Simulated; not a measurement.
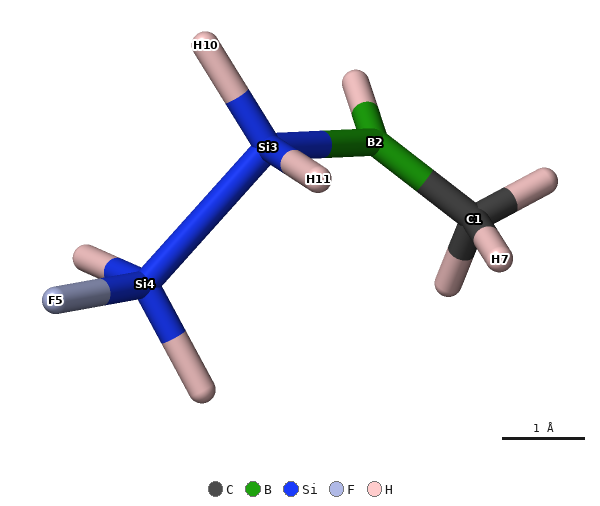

*The structure as given in the input (stick view, seen at a tilt; atoms are numbered from 1 in the order of the input).*

Run report: CH8BFSi2, molecular dynamics (part 1 of 2)

CH8BFSi2, SMILES CB[SiH2][SiH2]F, computed with RKS BLYP-d3bj/6-31G*.

The geometry comes from this level: PBE0-D4/def2-TZVP. Figures and captions count atoms from 1; the log counts them from 0 in places.

**Input**
```yaml
crystal:
  periodic: [false, false, false]
  atoms:
    - {symbol: C, position_ang: [-2.093012, -0.466285, -0.461014]}
    - {symbol: B, position_ang: [-0.674653, -1.095209, -0.468080]}
    - {symbol: Si, position_ang: [0.739967, -0.625112, 0.881089]}
    - {symbol: Si, position_ang: [1.742247, 1.332270, 0.056018]}
    - {symbol: F, position_ang: [2.878543, 1.860903, 1.061910]}
    - {symbol: H, position_ang: [-2.046776, 0.331035, -1.223250]}
    - {symbol: H, position_ang: [-2.414117, 0.000347, 0.471079]}
    - {symbol: H, position_ang: [-2.867038, -1.149662, -0.822479]}
    - {symbol: H, position_ang: [-0.368141, -1.804212, -1.386735]}
    - {symbol: H, position_ang: [1.810222, -1.649827, 1.034996]}
    - {symbol: H, position_ang: [0.188172, -0.292438, 2.226334]}
    - {symbol: H, position_ang: [2.387769, 1.103871, -1.264008]}
    - {symbol: H, position_ang: [0.737116, 2.419618, -0.090961]}
basis:
  gaussian: {orbitals: "6-31G*"}
hamiltonian: {xc: {name: BLYP}, dispersion: d3bj}
md: {timestep: 0.5 fs, n_steps: 30, ensemble: nvt_langevin, temperature: 700, initial_velocities: maxwell_boltzmann, friction: 0.01, seed: 124}
```

Run as:
```bash
dft run in.yaml --threads 4 --pin off --events-out ev --progress --plain --max-ram 10444MiB
```

**The program's output**
```
Functional definition: BLYP
  name "BLYP"
  cite "Becke, Phys. Rev. A 38, 3098 (1988) doi:10.1103/PhysRevA.38.3098"
  cite "Lee, Yang & Parr, Phys. Rev. B 37, 785 (1988) doi:10.1103/PhysRevB.37.785"
  parameter beta = 0.0042
  parameter a = 0.04918
  parameter b = 0.132
  parameter c = 0.2533
  parameter d = 0.349
  exchange = b88_x(beta = beta)
  correlation = lyp_c(a = a, b = b, c = c, d = d)
1204 factors; their error is unknown
mean field evaluation 1: about -20306.2054 eV, gradient 5.7e1 eV
mean field evaluation 2: about -20296.2998 eV, gradient 8.9e1 eV
mean field evaluation 4: about -20313.5251 eV, gradient 6.1e0 eV
mean field evaluation 8: about -20313.4910 eV, gradient 2.4e-1 eV
mean field evaluation 16: about -20313.4911 eV, gradient 1.8e-5 eV
mean field -20313.49108913 eV, -746.5070285468 hartree, gradient 1.8e-5 eV, S^2 0.000000; 0 other end points of the search recorded, 0 dependent functions left out
the calculation of the forces begins
reference -20313.49146763 eV, -746.5070424562 hartree; 28, 28 occupied and 71, 71 virtual orbitals, 1204 factors
md step     0: t =     0.00 fs  T =   646.2 K  F+E_penalty+E_count = -20314.09280070 eV  E_kin = 1.085784 eV  (27 SCF iters)
these checks for a lower state are left out or cut short: starts, cluster_reference, orbital_swaps, neighbouring_geometries, increment
1204 factors; their error is unknown
mean field -20313.47541563 eV, -746.5064525561 hartree, gradient 7.1e-6 eV, S^2 0.000000; 0 other end points of the search recorded, 0 dependent functions left out
the calculation of the forces begins
reference -20313.47579365 eV, -746.5064664481 hartree; 28, 28 occupied and 71, 71 virtual orbitals, 1204 factors
md step     1: t =     0.50 fs  T =   624.9 K  F+E_penalty+E_count = -20314.07757478 eV  E_kin = 1.050122 eV  (30 SCF iters, 3 dispersion substeps)
[... from here on the SCF iterations and repeated set-up lines of each step are left out, up to the last step ...]
md step     2: t =     1.00 fs  T =   615.6 K  F+E_penalty+E_count = -20314.04297771 eV  E_kin = 1.034512 eV  (30 SCF iters, 3 dispersion substeps)
md step     3: t =     1.50 fs  T =   582.9 K  F+E_penalty+E_count = -20313.99573149 eV  E_kin = 0.979494 eV  (30 SCF iters, 3 dispersion substeps)
md step     4: t =     2.00 fs  T =   570.2 K  F+E_penalty+E_count = -20313.94374702 eV  E_kin = 0.958101 eV  (30 SCF iters, 3 dispersion substeps)
md step     5: t =     2.50 fs  T =   560.5 K  F+E_penalty+E_count = -20313.89485824 eV  E_kin = 0.941810 eV  (30 SCF iters, 3 dispersion substeps)
md step     6: t =     3.00 fs  T =   559.1 K  F+E_penalty+E_count = -20313.85761070 eV  E_kin = 0.939563 eV  (30 SCF iters, 3 dispersion substeps)
md step     7: t =     3.50 fs  T =   553.9 K  F+E_penalty+E_count = -20313.83179189 eV  E_kin = 0.930686 eV  (30 SCF iters, 3 dispersion substeps)
md step     8: t =     4.00 fs  T =   553.7 K  F+E_penalty+E_count = -20313.81401462 eV  E_kin = 0.930497 eV  (30 SCF iters, 3 dispersion substeps)
md step     9: t =     4.50 fs  T =   524.9 K  F+E_penalty+E_count = -20313.80175543 eV  E_kin = 0.882065 eV  (30 SCF iters, 3 dispersion substeps)
md step    10: t =     5.00 fs  T =   477.6 K  F+E_penalty+E_count = -20313.78965966 eV  E_kin = 0.802495 eV  (30 SCF iters, 3 dispersion substeps)
md step    11: t =     5.50 fs  T =   476.2 K  F+E_penalty+E_count = -20313.77311368 eV  E_kin = 0.800123 eV  (31 SCF iters, 3 dispersion substeps)
md step    12: t =     6.00 fs  T =   493.2 K  F+E_penalty+E_count = -20313.74877639 eV  E_kin = 0.828766 eV  (32 SCF iters, 3 dispersion substeps)
md step    13: t =     6.50 fs  T =   466.8 K  F+E_penalty+E_count = -20313.71758107 eV  E_kin = 0.784345 eV  (31 SCF iters, 3 dispersion substeps)
md step    14: t =     7.00 fs  T =   429.4 K  F+E_penalty+E_count = -20313.68157632 eV  E_kin = 0.721510 eV  (32 SCF iters, 3 dispersion substeps)
md step    15: t =     7.50 fs  T =   432.4 K  F+E_penalty+E_count = -20313.64356837 eV  E_kin = 0.726548 eV  (31 SCF iters, 3 dispersion substeps)
md step    16: t =     8.00 fs  T =   423.7 K  F+E_penalty+E_count = -20313.60596043 eV  E_kin = 0.711934 eV  (31 SCF iters, 3 dispersion substeps)
md step    17: t =     8.50 fs  T =   422.7 K  F+E_penalty+E_count = -20313.57082394 eV  E_kin = 0.710358 eV  (28 SCF iters, 3 dispersion substeps)
md step    18: t =     9.00 fs  T =   418.9 K  F+E_penalty+E_count = -20313.54063007 eV  E_kin = 0.703968 eV  (31 SCF iters, 3 dispersion substeps)
md step    19: t =     9.50 fs  T =   396.3 K  F+E_penalty+E_count = -20313.51657630 eV  E_kin = 0.665868 eV  (31 SCF iters, 3 dispersion substeps)
md step    20: t =    10.00 fs  T =   354.8 K  F+E_penalty+E_count = -20313.49731022 eV  E_kin = 0.596227 eV  (32 SCF iters, 3 dispersion substeps)
md step    21: t =    10.50 fs  T =   334.2 K  F+E_penalty+E_count = -20313.48405450 eV  E_kin = 0.561576 eV  (31 SCF iters, 3 dispersion substeps)
md step    22: t =    11.00 fs  T =   351.6 K  F+E_penalty+E_count = -20313.48177728 eV  E_kin = 0.590774 eV  (32 SCF iters, 3 dispersion substeps)
md step    23: t =    11.50 fs  T =   364.8 K  F+E_penalty+E_count = -20313.48916854 eV  E_kin = 0.613034 eV  (30 SCF iters, 3 dispersion substeps)
md step    24: t =    12.00 fs  T =   371.6 K  F+E_penalty+E_count = -20313.50222172 eV  E_kin = 0.624406 eV  (31 SCF iters, 3 dispersion substeps)
md step    25: t =    12.50 fs  T =   388.1 K  F+E_penalty+E_count = -20313.52079189 eV  E_kin = 0.652210 eV  (30 SCF iters, 3 dispersion substeps)
md step    26: t =    13.00 fs  T =   374.9 K  F+E_penalty+E_count = -20313.54591988 eV  E_kin = 0.629978 eV  (30 SCF iters, 3 dispersion substeps)
md step    27: t =    13.50 fs  T =   415.8 K  F+E_penalty+E_count = -20313.57575001 eV  E_kin = 0.698758 eV  (30 SCF iters, 3 dispersion substeps)
md step    28: t =    14.00 fs  T =   402.5 K  F+E_penalty+E_count = -20313.60711141 eV  E_kin = 0.676391 eV  (30 SCF iters, 3 dispersion substeps)
md step    29: t =    14.50 fs  T =   377.9 K  F+E_penalty+E_count = -20313.63519540 eV  E_kin = 0.634951 eV  (31 SCF iters, 3 dispersion substeps)
these checks for a lower state are left out or cut short: starts, cluster_reference, orbital_swaps, neighbouring_geometries, increment
1204 factors; their error is unknown
mean field -20313.05468901 eV, -746.4909911383 hartree, gradient 8.4e-6 eV, S^2 0.000000; 0 other end points of the search recorded, 0 dependent functions left out
the calculation of the forces begins
reference -20313.05506433 eV, -746.4910049310 hartree; 28, 28 occupied and 71, 71 virtual orbitals, 1204 factors
1204 factors; their error is unknown
mean field evaluation 256: about -20313.0546 eV, gradient 2.4e-1 eV
mean field -20313.05468901 eV, -746.4909911383 hartree, gradient 1.1e-5 eV, S^2 0.000000; 1 other end points of the search recorded, 0 dependent functions left out
the calculation of the forces begins
reference -20313.05506433 eV, -746.4910049310 hartree; 28, 28 occupied and 71, 71 virtual orbitals, 1204 factors
md step    30: t =    15.00 fs  T =   400.4 K  F+E_penalty+E_count = -20313.65859760 eV  E_kin = 0.672808 eV  (28 SCF iters, 3 dispersion substeps)
```

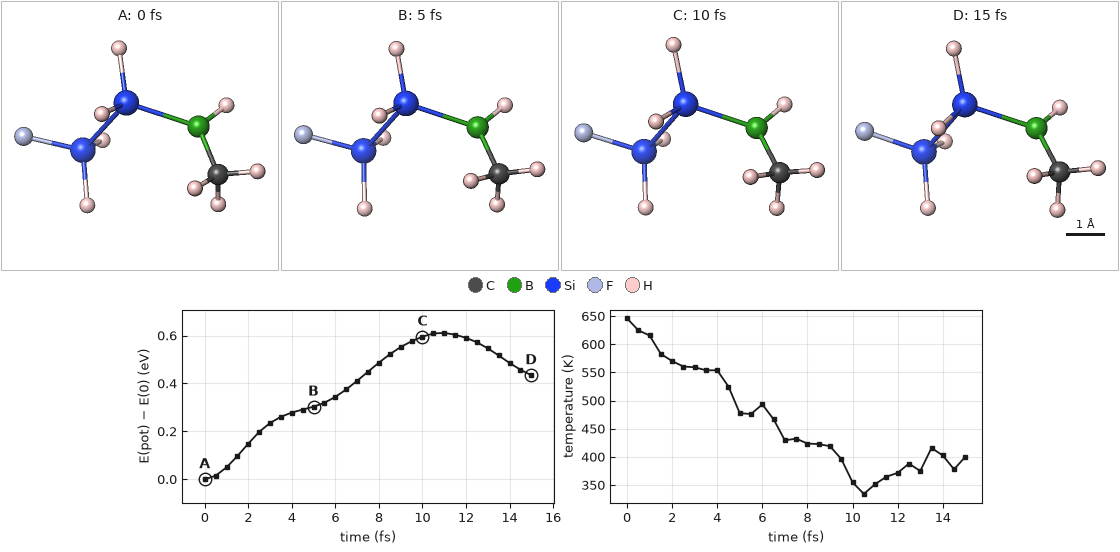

*Frames of the molecular dynamics (ball-and-stick, seen at a tilt) above the curves, on which the letters mark them.*

The trajectory kept here has 31 frames over 15 fs. The temperature starts at 646 K, ranges from 334 to 646 K and averages 389 K over the second half. The potential energy ends 0.434 eV above its first value. After an unweighted best fit of the last frame on the first, the root-mean-square displacement is 0.26 Å, and H10 has moved furthest (0.46 Å).

```
Total energy: -20313.65897292 eV, -746.5131981621 hartree
Atom 0 at    -2.106158    -0.566272    -0.498125 Å, force     0.262450    -0.248886     0.780668 eV/Å
Atom 1 at    -0.559912    -1.016690    -0.599728 Å, force    -1.309270    -0.186691     0.805717 eV/Å
Atom 2 at     0.698076    -0.573717     0.908282 Å, force    -0.657408     0.371481     0.726709 eV/Å
Atom 3 at     1.714287     1.346555     0.005802 Å, force     0.908125    -0.334402     0.835509 eV/Å
Atom 4 at     2.868624     1.720852     1.141879 Å, force    -0.368340     0.281141    -0.572940 eV/Å
Atom 5 at    -2.336271     0.369266    -1.010898 Å, force     0.086088     0.361296    -0.698686 eV/Å
Atom 6 at    -2.306840    -0.285170     0.541467 Å, force    -0.083338     0.007721     0.402472 eV/Å
Atom 7 at    -2.930035    -1.276483    -0.750837 Å, force     0.642917    -0.017969    -0.387473 eV/Å
Atom 8 at    -0.129043    -1.641488    -1.491437 Å, force     0.199741    -0.308277    -0.789509 eV/Å
Atom 9 at     1.518450    -1.676187     1.566717 Å, force     0.140614     0.344699    -0.560839 eV/Å
Atom 10 at     0.028396     0.084638     2.123796 Å, force    -0.012153    -0.291566    -0.385950 eV/Å
Atom 11 at     2.357987     1.070383    -1.292675 Å, force     0.307170    -0.015812    -0.380445 eV/Å
Atom 12 at     0.774525     2.480496    -0.253388 Å, force    -0.116596     0.037265     0.224767 eV/Å
Dipole moment:    -0.355843    -0.079808    -0.264859 e Å
```

**Trajectory as extended XYZ (Å, eV, eV/Å), 16 of the 31 frames kept, from step=0 to step=30**
```
13
Properties=species:S:1:pos:R:3:forces:R:3 step=0 time_fs=0.0 energy=-20314.09280 temperature=646.2
C    -2.0930   -0.4663   -0.4610    0.0329  -0.0018   0.0107
B    -0.6747   -1.0952   -0.4681    0.2116  -0.1928   0.0521
Si    0.7400   -0.6251    0.8811   -0.1024  -0.0160  -0.1376
Si    1.7422    1.3323    0.0560   -0.4406  -0.2296  -0.3524
F     2.8785    1.8609    1.0619    0.7622   0.3510   0.6733
H    -2.0468    0.3310   -1.2232   -0.0129   0.2561  -0.2226
H    -2.4141    0.0003    0.4711   -0.1235   0.1551   0.2955
H    -2.8670   -1.1497   -0.8225   -0.2658  -0.2153  -0.1019
H    -0.3681   -1.8042   -1.3867    0.0390  -0.0659  -0.1196
H     1.8102   -1.6498    1.0350    0.1392  -0.1226   0.0436
H     0.1882   -0.2924    2.2263   -0.0521   0.0348   0.1772
H     2.3878    1.1039   -1.2640    0.0340  -0.0776  -0.2504
H     0.7371    2.4196   -0.0910   -0.2215   0.1246  -0.0679
13
Properties=species:S:1:pos:R:3:forces:R:3 step=2 time_fs=1.0 energy=-20314.04298 temperature=615.6
C    -2.0981   -0.4706   -0.4632    0.3813  -0.6022   0.2094
B    -0.6644   -1.0865   -0.4795   -0.0990  -0.0762   0.3645
Si    0.7385   -0.6226    0.8831   -0.5385   0.4689  -0.4296
Si    1.7418    1.3324    0.0516   -0.2444  -0.0098  -0.5143
F     2.8781    1.8545    1.0712    0.6243   0.2707   0.5217
H    -2.0468    0.3202   -1.2101   -0.1346   0.5998  -0.5291
H    -2.3752   -0.0264    0.4850   -0.3072   0.3223   0.4513
H    -2.8735   -1.1711   -0.7998   -0.1571  -0.0726  -0.1087
H    -0.3614   -1.7917   -1.3803    0.1693  -0.2785  -0.4439
H     1.7559   -1.6332    1.0914    0.7325  -0.6454   0.0430
H     0.2028   -0.2777    2.2128   -0.2471   0.1527   0.4266
H     2.4037    1.0904   -1.2829   -0.1311   0.0076   0.0742
H     0.7465    2.4526   -0.0961   -0.0484  -0.1374  -0.0651
13
Properties=species:S:1:pos:R:3:forces:R:3 step=4 time_fs=2.0 energy=-20313.94375 temperature=570.2
C    -2.1025   -0.4769   -0.4646    0.6807  -0.8355   0.4740
B    -0.6537   -1.0790   -0.4893   -0.3891  -0.0023   0.5960
Si    0.7372   -0.6195    0.8848   -0.8137   0.8214  -0.7539
Si    1.7410    1.3331    0.0470    0.0061   0.1535  -0.5842
F     2.8797    1.8468    1.0803    0.4547   0.1922   0.3474
H    -2.0432    0.3156   -1.2010   -0.2560   0.7349  -0.6335
H    -2.3380   -0.0499    0.5035   -0.4116   0.3732   0.3779
H    -2.8807   -1.1890   -0.7765   -0.0848   0.0311  -0.1456
H    -0.3524   -1.7794   -1.3776    0.2805  -0.4557  -0.7088
H     1.7093   -1.6242    1.1499    1.1761  -1.0524   0.0605
H     0.2151   -0.2654    2.1982   -0.4535   0.2920   0.7052
H     2.4184    1.0734   -1.2982   -0.2653   0.0892   0.3250
H     0.7569    2.4818   -0.1042    0.0759  -0.3416  -0.0598
13
Properties=species:S:1:pos:R:3:forces:R:3 step=6 time_fs=3.0 energy=-20313.85761 temperature=559.1
C    -2.1049   -0.4846   -0.4664    0.8546  -0.7758   0.8194
B    -0.6428   -1.0719   -0.4985   -0.5677  -0.1181   0.5997
Si    0.7358   -0.6154    0.8865   -0.7919   0.8668  -0.9625
Si    1.7396    1.3342    0.0419    0.2677   0.3078  -0.5788
F     2.8813    1.8383    1.0895    0.2755   0.1230   0.1792
H    -2.0400    0.3171   -1.1943   -0.3657   0.6999  -0.5841
H    -2.3041   -0.0702    0.5250   -0.4459   0.3211   0.0813
H    -2.8910   -1.2021   -0.7527    0.0055   0.1202  -0.1973
H    -0.3364   -1.7732   -1.3832    0.3056  -0.4501  -0.7402
H     1.6764   -1.6258    1.2111    1.2906  -1.1459   0.0257
H     0.2272   -0.2493    2.1877   -0.6310   0.4192   0.9178
H     2.4361    1.0600   -1.3076   -0.3790   0.1552   0.4936
H     0.7651    2.5082   -0.1128    0.1815  -0.5233  -0.0537
```

Timing: the run behind this (13 atoms in its input) took 33 s (wall time) on 4 threads of Arm Neoverse V2. The host was shared, so the time is rough. The program was a development build.
